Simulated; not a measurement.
**HCl: geometry relaxation**

- system: HCl
- method: RKS PBE0-D4/def2-TZVP

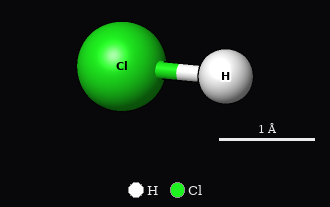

*The starting structure (ball-and-stick view, seen at a tilt).*

Bond lengths as drawn: Cl–H 1.29 Å.

## The input
```yaml
crystal:
  periodic: [false, false, false]
  atoms:
    - {symbol: H, position_ang: [1.436684, 1.934436, 0.148675]}
    - {symbol: Cl, position_ang: [2.023655, 2.256720, 1.247147]}
basis:
  gaussian: {orbitals: def2-TZVP}
hamiltonian: {xc: pbe0, dispersion: d4}
relax: {f_tol: 0.005, max_steps: 200}
```

Run on 4 threads of Intel Xeon @ 2.50GHz, 180 GiB of memory available, shared host.

Launched with:
```bash
dft run in.yaml --threads 4 --pin off --events-out ev --progress --plain --max-ram 9574MiB
```

## Log
```
Functional definition: PBE0
  name "PBE0"
  cite "Adamo & Barone, J. Chem. Phys. 110, 6158 (1999) doi:10.1063/1.478522"
  cite "Perdew, Burke & Ernzerhof, Phys. Rev. Lett. 77, 3865 (1996) doi:10.1103/PhysRevLett.77.3865"
  parent pbe
  parameter a = 0.25
  parameter kappa = 0.804
  parameter beta = 0.06672455060314922
  exchange = (1 - a)*pbe_x(kappa = kappa, mu = beta*pi^2/3) + a*exact_x
  correlation = pbe_c(beta = beta)
312 factors; their error is unknown
mean field evaluation 1: about -12535.0585 eV, gradient 9.4e0 eV
mean field evaluation 2: about -12535.1386 eV, gradient 8.7e0 eV
mean field evaluation 4: about -12535.2769 eV, gradient 2.2e-1 eV
mean field evaluation 8: about -12535.3155 eV, gradient 5.8e-4 eV
mean field -12535.31552657 eV, -460.6643488596 hartree, gradient 4.2e-5 eV, S^2 0.000000; 0 other end points of the search recorded, 0 dependent functions left out
the calculation of the forces begins
reference -12535.31554196 eV, -460.6643494249 hartree; 9, 9 occupied and 34, 34 virtual orbitals, 312 factors
relax step   1: F+E_penalty+E_count = -12535.32011049 eV  Δ(F+E_penalty+E_count) = +0.000e0 eV  max|allowed force component| = 2.062e-1 eV/Å  Δτ_max = 0.0000 Å  (21 SCF iters, accepted)
these checks for a lower state are left out or cut short: starts, cluster_reference, orbital_swaps, neighbouring_geometries, increment
312 factors; their error is unknown
mean field evaluation 16: about -12535.3163 eV, gradient 9.5e-6 eV
mean field -12535.31630432 eV, -460.6643774413 hartree, gradient 9.8e-6 eV, S^2 0.000000; 0 other end points of the search recorded, 0 dependent functions left out
the calculation of the forces begins
reference -12535.31631968 eV, -460.6643780058 hartree; 9, 9 occupied and 34, 34 virtual orbitals, 312 factors
relax step   2: F+E_penalty+E_count = -12535.32088466 eV  Δ(F+E_penalty+E_count) = -7.742e-4 eV  max|allowed force component| = 8.414e-2 eV/Å  Δτ_max = 0.0023 Å  (25 SCF iters, accepted)
these checks for a lower state are left out or cut short: starts, cluster_reference, orbital_swaps, neighbouring_geometries, increment
312 factors; their error is unknown
mean field -12535.31645841 eV, -460.6643831040 hartree, gradient 1.0e-5 eV, S^2 0.000000; 0 other end points of the search recorded, 0 dependent functions left out
the calculation of the forces begins
reference -12535.31647376 eV, -460.6643836679 hartree; 9, 9 occupied and 34, 34 virtual orbitals, 312 factors
relax step   3: F+E_penalty+E_count = -12535.32103629 eV  Δ(F+E_penalty+E_count) = -1.516e-4 eV  max|allowed force component| = 1.055e-3 eV/Å  Δτ_max = 0.0016 Å  (25 SCF iters, accepted)
312 factors; their error is unknown
mean field evaluation 32: about -12535.1427 eV, gradient 8.7e0 eV
```

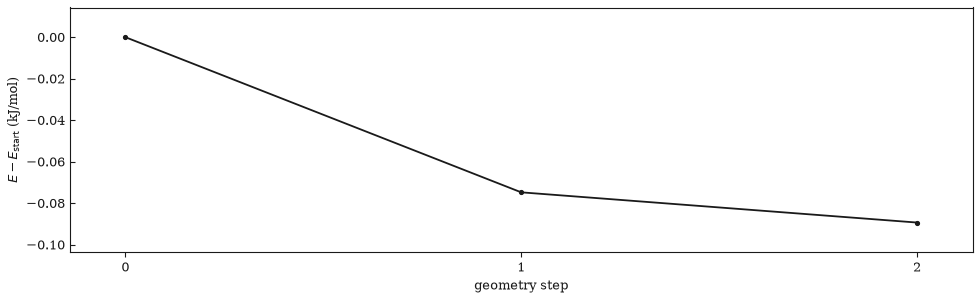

*Progress of the relaxation, step by step (the first geometry is step 0 here and step 1 in the log).*

The atoms keep their places after the best rigid fit (all moves are under 0.005 Å). Among the contacts that change: H1–Cl2 1.286 → 1.279 Å. The energy falls by 0.09 kJ/mol in 2 geometry steps. The largest force component goes from 0.21 to 0.0011 eV/Å. (Atoms are counted from 1 in the order of the input.)

```
mean field -12535.31645841 eV, -460.6643831040 hartree, gradient 1.0e-5 eV, S^2 0.000000; 1 other end points of the search recorded, 0 dependent functions left out
the calculation of the forces begins
reference -12535.31647376 eV, -460.6643836679 hartree; 9, 9 occupied and 34, 34 virtual orbitals, 312 factors
Total energy: -12535.32105164 eV, -460.6645519018 hartree
Atom 0 at     1.438430     1.935395     0.151943 Å, force    -0.000564    -0.000309    -0.001055 eV/Å
Atom 1 at     2.021909     2.255761     1.243879 Å, force     0.000564     0.000309     0.001055 eV/Å
Dipole moment:    -0.119817    -0.065787    -0.224228 e Å
```

## Trajectory as extended XYZ (Å, eV, eV/Å), 3 frames, from step=1 to step=3
```
2
Properties=species:S:1:pos:R:3:forces:R:3 step=1 energy=-12535.32011
H     1.4367    1.9344    0.1487    0.1102   0.0605   0.2062
Cl    2.0237    2.2567    1.2471   -0.1102  -0.0605  -0.2062
2
Properties=species:S:1:pos:R:3:forces:R:3 step=2 energy=-12535.32088
H     1.4377    1.9350    0.1506    0.0450   0.0247   0.0841
Cl    2.0226    2.2562    1.2452   -0.0450  -0.0247  -0.0841
2
Properties=species:S:1:pos:R:3:forces:R:3 step=3 energy=-12535.32104
H     1.4384    1.9354    0.1519   -0.0006  -0.0003  -0.0011
Cl    2.0219    2.2558    1.2439    0.0006   0.0003   0.0011
```

## Results in brief

| quantity | value |
| --- | --- |
| outcome | converged |
| total energy | −12535.3211 eV |
| mean-field energy | −12535.3165 eV |
| dispersion energy | −0.0046 eV |
| SCF solution under orbital rotations | stable |
| largest force (length of the vector) at the end | 0.001 eV/Å |
| dipole moment | 1.26 D |
| wall time | 1.2 s (CPU time 2.7 s) |
| peak memory | 0.46 GiB |
